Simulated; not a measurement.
**Collinear magnetic orders of Ti3Sb**

A self-consistent run ends on one state, which hangs on the start. Several orders of Ti3Sb are therefore started and their energies compared.

Calculated with an electronic-structure code; LDA; plane-wave spin-polarised DFT, collinear, default PAW files, self-consistent single point.

## 1. Starting point

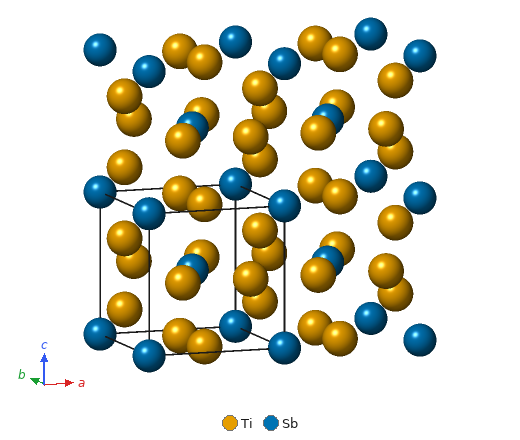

The starting structure, seen slightly off an axis (titanium orange, antimony blue). 2×1×2 cells are drawn. Some periodic images of atoms are drawn too.

## 2. Start 1: ferro ++++++

The first start has every moment pointing the same way.

Input file input.yaml:

```yaml
crystal:
  lattice:
    - [5.2183, 0.0, 0.0]
    - [0.0, 5.2183, 0.0]
    - [0.0, 0.0, 5.2183]
  atoms:
    - { symbol: Ti, position: [0.0, 0.5, 0.25], spin: 1.0 }
    - { symbol: Ti, position: [0.0, 0.5, 0.75], spin: 1.0 }
    - { symbol: Ti, position: [0.25, 0.0, 0.5], spin: 1.0 }
    - { symbol: Ti, position: [0.75, 0.0, 0.5], spin: 1.0 }
    - { symbol: Ti, position: [0.5, 0.75, 0.0], spin: 1.0 }
    - { symbol: Ti, position: [0.5, 0.25, 0.0], spin: 1.0 }
    - { symbol: Sb, position: [0.0, 0.0, 0.0] }
    - { symbol: Sb, position: [0.5, 0.5, 0.5] }
magnetization:
  spin_polarized: true
kpoints:
  mp_grid: { grid: [8, 8, 8] }
hamiltonian:
  xc: lda
scf:
  occupations: { method: fermi_dirac, width: 0.1 }
  lower_state_search: "off"
checkpoint:
  write: ground.run
  compress: false
  write_wavefunctions: false
  write_every: 100000
```

The run is started by

```sh
> dft run input.yaml --threads 4 --pin off --max-ram 8192MiB --backend cpu --events-out ev --progress --plain --runs-dir out
```

Numbers of over 12 decimals in the logs are rounded to 6 here.

What it wrote:

```text
Engine: dft, aarch64-unknown-linux-gnu
Pseudopotentials: kind: paw
Pseudopotential: Ti, paw, valence charge 12, recommended cutoff 420 eV (normal), Ti.paw
Pseudopotential: Sb, paw, valence charge 15, recommended cutoff 420 eV (normal), Sb.paw
Functional definition: SPW92
  exchange = slater_x
  correlation = pw_c
Crystal: 8 atoms, lattice volume = 142.098 Å³
Basis set: ecut = 420 eV, 2801 PW (Γ)
Bands: 65, of which v1, the nominal top of the filled ones, is band 51 counted from 1 (50 counted from 0)
Symmetry: 48 space group operations
Space group: Pm-3n (ITA 223), of the structure as read, at distance tolerance 5.2e-5 Å
Magnetic group: BNS 223.104 (UNI 1606), of the structure as read, at distance tolerance 5.2e-5 Å
k-points: 35 of 512
Non-local potential: Ti, projectors of the file, l = 0: 3, l = 1: 2, l = 2: 3, l = 3: 1
Non-local potential: Sb, projectors of the file, l = 0: 2, l = 1: 2, l = 2: 2, l = 3: 2
PAW form: soft (Blöchl's): semilocal exchange-correlation on the pseudo side does not see the compensation charge
PAW frozen core: Ti, regenerated for the run's functional, and the local potential with it (the file was generated under x = pbe(κ = 0.804, μ = 0.219515), c = pbe(β = 0.066725))
PAW frozen core: Sb, regenerated for the run's functional, and the local potential with it (the file was generated under x = pbe(κ = 0.804, μ = 0.219515), c = pbe(β = 0.066725))
PAW one-centre angular grid: Ti, 590 points (default); XC on 64 Gauss nodes
PAW one-centre angular grid: Sb, 590 points (default); XC on 64 Gauss nodes
Initial density: superposition of atomic densities (chi_scale 0.1, normalization cell, long waves kept (reshape's long-wave potential 0.00 eV rms))
Starting moments: Σ|m| = 6 μB on 6 of 8 sites
Initial wavefunctions: pseudopotential atomic-orbital guess
Functional: x = slater, c = lda
SCF iter   1: F=—  HF=-27378.917040 eV  |F-HF|=—  |Δ(HF+E_count)|=         —  Δρ=4.19e-2 (↑3.84e-2 ↓4.19e-2)  dr2=6.69e0  dr2_m=1.41e0  M=3.644 μB ∫|m|=3.691 μB  β_m=0.30  ethr=3.10e-3  ⟨swp⟩=5.9  Hψ=17516  notcnv=0
preconditioner: auto → Kerker (q_TF=auto, 2.582 Å⁻¹)  [metal: Δε(μ)=0.003 eV  Ē_g=4.374 eV  σ=0.100 eV  W_gap=0.01  n_scr=32 (ndim 8)  ℏωp=18.2 eV  f_vac=0.000  D(μ)=10.47/eV (n_scr^D=122)]
spin=Collinear: Kerker preconditioning applied to the charge; magnetization (m = ρ↑ − ρ↓) channel mixes plain (no charge-response kernel on spin).
SCF iter   2: F=—  HF=-27378.050862 eV  |F-HF|=—  |Δ(HF+E_count)|=   8.66e-1  Δρ=3.11e-2 (↑3.11e-2 ↓3.08e-2)  dr2=3.76e0  dr2_m=8.61e-1  M=3.311 μB ∫|m|=3.357 μB  β_m=0.30  ethr=3.10e-3  ⟨swp⟩=2.0  Hψ=5802  notcnv=0  defer=2
SCF iter   3: F=—  HF=-27376.977522 eV  |F-HF|=—  |Δ(HF+E_count)|=    1.07e0  Δρ=2.42e-2 (↑2.42e-2 ↓1.87e-2)  dr2=1.47e-1  dr2_m=5.60e-1  M=2.904 μB ∫|m|=2.950 μB  β_m=0.30  ethr=3.10e-3  ⟨swp⟩=3.2  Hψ=8144  notcnv=0  defer=4
SCF iter   4: F=—  HF=-27376.955750 eV  |F-HF|=—  |Δ(HF+E_count)|=   2.18e-2  Δρ=1.68e-2 (↑1.68e-2 ↓1.61e-2)  dr2=2.49e-2  dr2_m=3.46e-1  M=2.667 μB ∫|m|=2.709 μB  β_m=0.30  ethr=1.44e-4  ⟨swp⟩=2.3  Hψ=8575  notcnv=0  defer=3
SCF iter   5: F=—  HF=-27376.991406 eV  |F-HF|=—  |Δ(HF+E_count)|=   3.57e-2  Δρ=1.35e-2 (↑1.29e-2 ↓1.35e-2)  dr2=2.95e-3  dr2_m=2.26e-1  M=2.423 μB ∫|m|=2.462 μB  β_m=0.30  ethr=2.44e-5  ⟨swp⟩=2.0  Hψ=6897  notcnv=0  defer=3
SCF iter   6: F=—  HF=-27377.023641 eV  |F-HF|=—  |Δ(HF+E_count)|=   3.22e-2  Δρ=1.10e-2 (↑1.10e-2 ↓1.07e-2)  dr2=5.93e-4  dr2_m=1.54e-1  M=2.197 μB ∫|m|=2.233 μB  β_m=0.30  ethr=2.89e-6  ⟨swp⟩=2.5  Hψ=8642  notcnv=0  defer=3
SCF iter   7: F=—  HF=-27377.046758 eV  |F-HF|=—  |Δ(HF+E_count)|=   2.31e-2  Δρ=9.12e-3 (↑9.12e-3 ↓8.97e-3)  dr2=2.00e-4  dr2_m=1.06e-1  M=1.994 μB ∫|m|=2.027 μB  β_m=0.30  ethr=5.81e-7  ⟨swp⟩=2.1  Hψ=8218  notcnv=0  defer=3
SCF iter   8: F=—  HF=-27377.063702 eV  |F-HF|=—  |Δ(HF+E_count)|=   1.69e-2  Δρ=7.67e-3 (↑7.51e-3 ↓7.67e-3)  dr2=6.17e-5  dr2_m=7.51e-2  M=1.812 μB ∫|m|=1.842 μB  β_m=0.30  ethr=1.96e-7  ⟨swp⟩=2.5  Hψ=7716  notcnv=0  defer=3
SCF iter   9: F=—  HF=-27377.076474 eV  |F-HF|=—  |Δ(HF+E_count)|=   1.28e-2  Δρ=6.57e-3 (↑6.57e-3 ↓6.38e-3)  dr2=1.20e-4  dr2_m=5.46e-2  M=1.643 μB ∫|m|=1.671 μB  β_m=0.30  ethr=6.05e-8  ⟨swp⟩=3.0  Hψ=9367  notcnv=0  defer=3
Mixer restart at iter 9: flushing history
spin-set hold released at iteration 9 (site moments contracting): the magnetisation degrees of freedom join the quasi-Newton model from the next iteration; the mixer history was flushed
SCF iter  10: F=—  HF=-27377.086286 eV  |F-HF|=—  |Δ(HF+E_count)|=   9.81e-3  Δρ=5.62e-3 (↑5.62e-3 ↓5.49e-3)  dr2=9.00e-5  dr2_m=4.02e-2  M=1.492 μB ∫|m|=1.518 μB  β_m=0.37  ethr=6.05e-8  ⟨swp⟩=2.5  Hψ=8300  notcnv=0  defer=3
SCF iter  11: F=—  HF=-27377.112112 eV  |F-HF|=—  |Δ(HF+E_count)|=   2.58e-2  Δρ=2.87e-3 (↑2.87e-3 ↓2.82e-3)  dr2=3.56e-5  dr2_m=1.05e-2  M=0.925 μB ∫|m|=0.942 μB  β_m=0.82  ethr=6.05e-8  ⟨swp⟩=3.0  Hψ=9731  notcnv=0  defer=3
SCF iter  12: F=—  HF=-27377.126174 eV  |F-HF|=—  |Δ(HF+E_count)|=   1.41e-2  Δρ=4.75e-4 (↑4.35e-4 ↓4.75e-4)  dr2=1.70e-5  dr2_m=2.65e-4  M=0.211 μB ∫|m|=0.215 μB  β_m=0.91  ethr=3.49e-8  ⟨swp⟩=3.2  Hψ=9873  notcnv=0  defer=3
SCF iter  13: F=—  HF=-27377.126961 eV  |F-HF|=—  |Δ(HF+E_count)|=   7.87e-4  Δρ=7.03e-5 (↑7.03e-5 ↓4.97e-5)  dr2=1.22e-5  dr2_m=1.19e-6  M=0.015 μB ∫|m|=0.015 μB  β_m=0.82  ethr=1.67e-8  ⟨swp⟩=3.0  Hψ=9556  notcnv=0  defer=1
SCF iter  14: F=—  HF=-27377.126961 eV  |F-HF|=—  |Δ(HF+E_count)|=   1.88e-7  Δρ=1.83e-5 (↑1.74e-5 ↓1.83e-5)  dr2=9.38e-7  dr2_m=2.01e-7  M=0.006 μB ∫|m|=0.006 μB  β_m=0.85  ethr=1.20e-8  ⟨swp⟩=2.0  Hψ=8218  notcnv=0  defer=1
iter 15 did not close the SCF: its close was put off for a magnetic moment that had not settled (scf_convergence_deferred on its scf_iter line)
SCF iter  15: F=-27377.126962 eV  HF=-27377.126962 eV  |F-HF|=1.25e-8  |Δ(HF+E_count)|=   5.37e-7  Δρ=4.97e-6 (↑4.97e-6 ↓4.39e-6)  dr2=9.03e-8  dr2_m=8.41e-9  M=0.001 μB ∫|m|=0.001 μB  β_m=0.92  ethr=9.80e-11  ⟨swp⟩=1.0  Hψ=11467  notcnv=0
SCF iter  16: F=-27377.126962 eV  HF=-27377.126962 eV  |F-HF|=2.41e-9  |Δ(HF+E_count)|=   1.60e-8  Δρ=1.07e-6 (↑1.02e-6 ↓1.07e-6)  dr2=4.24e-9  dr2_m=5.02e-11  M=-0.000 μB ∫|m|=0.000 μB  ethr=8.85e-11  ⟨swp⟩=1.0  Hψ=10407  notcnv=0
WARN: the starting moments were not kept: the SCF closed with an absolute magnetisation of 7.5e-5 μB, where they sum to 6 μB in size (6 sites). That is at most 0.1 of that sum. Measured as dr2_m measures the in/out step, that magnetisation stands 2.8e-10 eV from none, at or under the dr2_threshold of 1.0e-7 eV: it is no larger than a step whose dr2_m would equal this threshold. The system may hold no moment; this SCF [...]
SCF 1 converged in 16 iterations: F = -27377.126962 eV  dr2 = 4.24e-9
  greatest PAW one-centre occupation: 0.999 electrons in one spin orbital (limit 2), on the Ti atom at site 5 (counted from 0), in its partial waves of l = 0
SCF converged after 16 iterations
Magnetization: -0.0001 μB (51.0000 up, 51.0000 down)
Absolute magnetization: 0.0001 μB (∫|ρ↑−ρ↓|, with the PAW one-centre terms)
Spin contamination: 0.0000 ħ² per cell (⟨S²⟩ above its minimum at these occupations)
Per-site moments (μB) at R_I (Å): [(-8.242077867628127e-6, 1.076274375), (-8.242077867593973e-6, 1.076274375), (-8.242077867712392e-6, 1.076274375), (-8.24207786774987e-6, 1.076274375), (-8.242077867495253e-6, 1.076274375), (-8.242077867586045e-6, 1.076274375), (-4.286653972790075e-7, 1.203311), (-4.286653968270891e-7, 1.203311)]
Free energy (F): -27377.126962 eV
Harris-Foulkes:  -27377.126962 eV  (|F-HF|=2.41e-9)
Internal energy: -27376.692779 eV  (E = F + TS)
E sigma→0 (E₀):  -27376.909871 eV
Entropy (-TS):   -0.434183 eV (-54.273 meV/atom)
Fermi energy:    14.183457 eV
--- Per-component energies (eV) ---
  E_band       = -1076.336730
  E_kinetic    = 2062.058168
  E_local      = -7302.697238  (includes V_loc(G=0)·N_el)
  E_nonlocal   = 815.638804
  E_hartree    = 3157.556123
  E_xc         = -859.474526
  E_vxc        = -929.773597  (∫ρ·V_xc dr)
  E_paw        = -14856.858972  (= ΣΔE_a)
  E_vpaw       = -2036.672065  (= ΣTr[D̂ρ^β])
  E_aug_tail   = 0.000585  (compensation charges beyond the density's cutoff)
  E_ewald      = -10395.989071
  E_core_change = 3.073349  (= ΣΔE_core)
  E_smearing   = -0.434183  (= −TS)
  E_closure    = 0.000000  (closes the sum)
  Σ components = -27377.126962   (vs F -27377.126962, Δ=0.00e0)
```

Wall time 20 s (4 threads of Arm Neoverse V2, shared host); peak memory 0.79 GiB; 76 s of CPU time.

The site moment vanishes on all atoms.

The run ends non-magnetic by the rule used here (no moment over 0.15 μB; the largest is 0.000).

## 3. Start 2: antiferro +−+−+−

Opposed moments come next; the k mesh has the same density, so that energies compare.

input.yaml, the sections that differ from step 2:

```yaml
crystal:
  lattice:
    - [5.2183, 0.0, 0.0]
    - [0.0, 5.2183, 0.0]
    - [0.0, 0.0, 5.2183]
  atoms:
    - { symbol: Ti, position: [0.0, 0.5, 0.25], spin: 1.0 }
    - { symbol: Ti, position: [0.0, 0.5, 0.75], spin: -1.0 }
    - { symbol: Ti, position: [0.25, 0.0, 0.5], spin: 1.0 }
    - { symbol: Ti, position: [0.75, 0.0, 0.5], spin: -1.0 }
    - { symbol: Ti, position: [0.5, 0.75, 0.0], spin: 1.0 }
    - { symbol: Ti, position: [0.5, 0.25, 0.0], spin: -1.0 }
    - { symbol: Sb, position: [0.0, 0.0, 0.0] }
    - { symbol: Sb, position: [0.5, 0.5, 0.5] }
output:
  write_density: true
  write_potential: true
  elf: true
  volumetric_format: npy
# magnetization, kpoints, hamiltonian, scf, checkpoint: as in step 2
```

What it wrote:

```text
[...]
Crystal: 8 atoms, lattice volume = 142.098 Å³
Basis set: ecut = 420 eV, 2801 PW (Γ)
Bands: 65, of which v1, the nominal top of the filled ones, is band 51 counted from 1 (50 counted from 0)
Symmetry: 6 space group operations
[...]
k-points: 65 of 512 (time reversal used)
[...]
Starting moments: Σ|m| = 6 μB on 6 of 8 sites
Starting magnetic order: antiferromagnet; an inversion exchanges its spin sublattices: spin-degenerate at every k-point
[...]
SCF iter   1: F=—  HF=-27378.921639 eV  |F-HF|=—  |Δ(HF+E_count)|=         —  Δρ=4.00e-2 (↑4.00e-2 ↓4.00e-2)  dr2=6.92e0  dr2_m=1.34e0  M=-0.000 μB ∫|m|=3.221 μB  β_m=0.30  ethr=3.10e-3  ⟨swp⟩=5.8  Hψ=33320  notcnv=0
[...]
SCF iter  17: F=-27377.126962 eV  HF=-27377.126962 eV  |F-HF|=2.18e-11  |Δ(HF+E_count)|=  1.64e-10  Δρ=1.35e-7 (↑1.35e-7 ↓8.33e-8)  dr2=3.18e-11  dr2_m=9.06e-12  M=-0.000 μB ∫|m|=0.000 μB  ethr=1.00e-12  ⟨swp⟩=1.0  Hψ=24224  notcnv=0
[...]
SCF 1 converged in 17 iterations: F = -27377.126962 eV  dr2 = 3.18e-11
[...]
SCF converged after 17 iterations
Magnetization: -0.0000 μB (51.0000 up, 51.0000 down)
Absolute magnetization: 0.0000 μB (∫|ρ↑−ρ↓|, with the PAW one-centre terms)
[...]
Per-site moments (μB) at R_I (Å): [(-3.1652160170863387e-6, 1.076274375), (-3.5936925407165244e-7, 1.076274375), (-3.1652160171021236e-6, 1.076274375), (-3.5936925424500694e-7, 1.076274375), (-3.1652160170298598e-6, 1.076274375), (-3.593692540124804e-7, 1.076274375), (2.4260806842599314e-8, 1.203311), (2.4260806788010033e-8, 1.203311)]
Free energy (F): -27377.126962 eV
[...]
Internal energy: -27376.692780 eV  (E = F + TS)
E sigma→0 (E₀):  -27376.909871 eV
Entropy (-TS):   -0.434182 eV (-54.273 meV/atom)
Fermi energy:    14.183467 eV
[...]
--- Band table (eV; the first three rows and the last of 130) ---
  k-point 0 ↑: bands = [... 47 lower, 12.8896, 13.6525, 13.9608, 13.9608, 13.9608, 14.4997, 14.4997, 15.4023, ... 10 higher]
  k-point 1 ↑: bands = [... 47 lower, 13.0357, 13.6723, 13.9568, 13.9568, 13.9606, 14.4926, 14.4963, 15.6048, ... 10 higher]
  k-point 2 ↑: bands = [... 47 lower, 13.2583, 13.7270, 13.9226, 13.9226, 13.9541, 14.4167, 14.4346, 15.5867, ... 10 higher]
  k-point 64 ↓: bands = [... 47 lower, 13.4436, 14.4977, 14.4977, 14.4977, 14.4977, 14.4977, 14.4977, 14.6246, ... 10 higher]
```

Elapsed: 80 s, on 4 threads; peak memory 1 GiB.

The site moment vanishes on all atoms.

The run ends non-magnetic by the rule used here (no moment over 0.15 μB; the largest is 0.000).

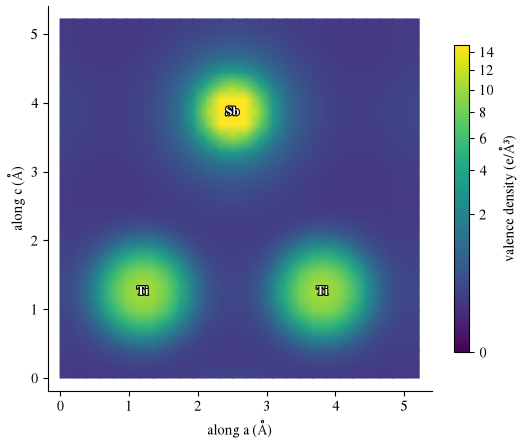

Valence density in the ac plane at fractional y = 0.000, with atoms of Ti and Sb within 0.2 Å of it. It is the smooth field of the valence electrons, not physical close to the nuclei. The map starts off the cell's origin, so that atoms lie inside it. The colour scale is stretched toward low values.

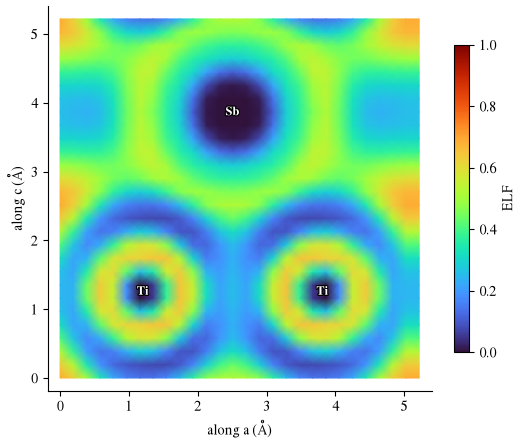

ELF in the ac plane at fractional y = 0.000, with atoms of Ti and Sb within 0.2 Å of it. It is the smooth field of the valence electrons, not physical close to the nuclei. The map starts off the cell's origin, so that atoms lie inside it.

## 4. Summary of results

```
lowest state found        : non-magnetic
starts that kept a moment : 0 of 2
```

In words: None of the 2 starts keeps a moment, so these runs find no magnetism at this level; orders in larger cells may still exist. The runs' energies spread over under 0.001 meV an atom.

To bear in mind: Only free energies at a smearing of 0.1 eV are compared; with states at the Fermi level the differences shift at zero width. Only 1 distinct collinear end states were compared; further patterns, canted and longer-period orders are not in the ranking. The cell is a database entry; whether it is the phase that this substance takes at low temperature was not checked, so the results belong to this structure alone. The program's own search for lower states was off in the run that this rests on.

[Logs and program files are shortened in this print: banners, set-up blocks, solver, clock and traceback lines can be left out without a mark of their own.]

[Logs are printed without paths, hosts, clocks, repeated set-up lines and the standing remarks that a program may print on its own settings, such as how far it seeks lower states.]

[Hosts, paths, dates, database ids (printed as entryN), source tags and the programs' standing remarks are cut or masked in the printed files.]

[Where a cell is said to come from a database of computed structures, the database is the Materials Project.]
